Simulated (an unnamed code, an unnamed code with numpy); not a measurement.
## SrAlSiH: pressure against V/V0, fitted and tested on a withheld row

System: SrAlSiH, 1 Sr, 1 Al, 1 Si and 1 H in the cell, space group P3m1. Cell as run: a = 4.173, b = 4.173, c = 4.721 Å, angles 90.0, 90.0, 120.0°, 4 atoms. From the study “SrAlSiH: band edges against volume”.

Method: DFT LDA, scalar-relativistic, plane waves, PAW (unnamed code). Settings shared by all rows: cutoff 420 eV, 12×12×8 k-mesh. A parabola through the 4 points from -2.7 to 3.5 GPa with the conduction minimum at a point off the standard path gives a gap of 0.36 eV and a slope of -36 meV/GPa at zero pressure. Semilocal functionals usually give gaps that are too small, and light masses that are too light along with them. Spin–orbit coupling is left out, which can shift and split bands of the heavier elements.

Results; the value marked ? is withheld:

| V/V0 | pressure (GPa) |
| --- | --- |
| 0.85 | 9.91 |
| 0.9 | 6.17 |
| 0.94 | 3.46 |
| 0.97 | 1.63 |
| 1.03 | ? |
| 1.06 | -2.73 |

**Question.** What pressure should the row at V/V0 = 1.03 hold? Fit a suitable law to the other rows.

**Law.** The bulk modulus is B = −dP/d ln V, and it changes with volume, so the pressure is fitted as a parabola in u = ln(V/0.97). In symbols, P = c0 + c1 u + c2 u², with pressure in GPa.

**Fit.** Least squares on 5 rows gives c0 = 1.6766, c1 = -54.9183 and c2 = 57.6237.

| V/V0 | u | computed | fit | computed − fit |
| --- | --- | --- | --- | --- |
| 0.85 | -0.13206 | 9.91 | 9.934 | -0.024 |
| 0.9 | -0.074901 | 6.17 | 6.113 | 0.057 |
| 0.94 | -0.031416 | 3.46 | 3.459 | 0.001 |
| 0.97 | 0 | 1.63 | 1.677 | -0.047 |
| 1.06 | 0.088728 | -2.73 | -2.743 | 0.013 |

At V = 0.97, where u = 0, the slope gives B = −dP/d ln V = 54.9 GPa. The fit crosses zero pressure at u = 0.0316, V = 1.001.

**Prediction.** At V/V0 = 1.03, u = 0.060018, so the law predicts -1.412 GPa. The computed value is -1.45 GPa, 0.038 below the prediction. The row lies between fitted rows, so this is an interpolation. The miss is about equal to the rms residual of the fit, 0.035.

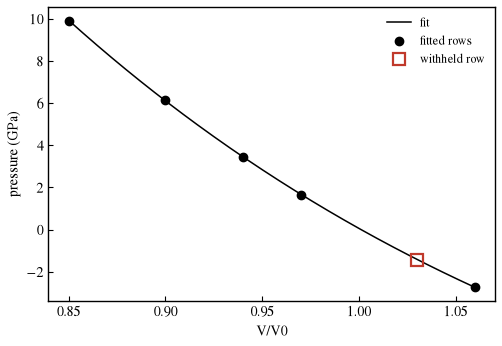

The rows, the fitted law and the withheld row.

Measured cost of this study's runs, whether or not they are used above (unnamed code, LDA, SrAlSiH, 4 atoms, cutoff 420 eV), all on 4 threads of Arm Neoverse V1, shared host:

| run | k-mesh | dense mesh | runs | wall time |
| --- | --- | --- | --- | --- |
| SCF | 6×6×4 | – | 1 | 0.94 s |
| cell relaxation | 12×12×8 | – | 8 | 29 to 48 s each |
| SCF, dense-mesh levels and bands, from a saved state | 12×12×8 | 12×12×8 | 1 | 11 s |
| SCF and states at listed k-points, from a saved state | 12×12×8 | – | 15 | 5.3 to 13 s each |
| SCF, dense-mesh levels and bands, from a saved state | 12×12×8 | 12×12×10 | 5 | 9.5 to 13 s each |

[Hosts, paths, dates, database ids (printed as entryN), source tags and the programs' standing remarks are cut or masked in the printed files.]
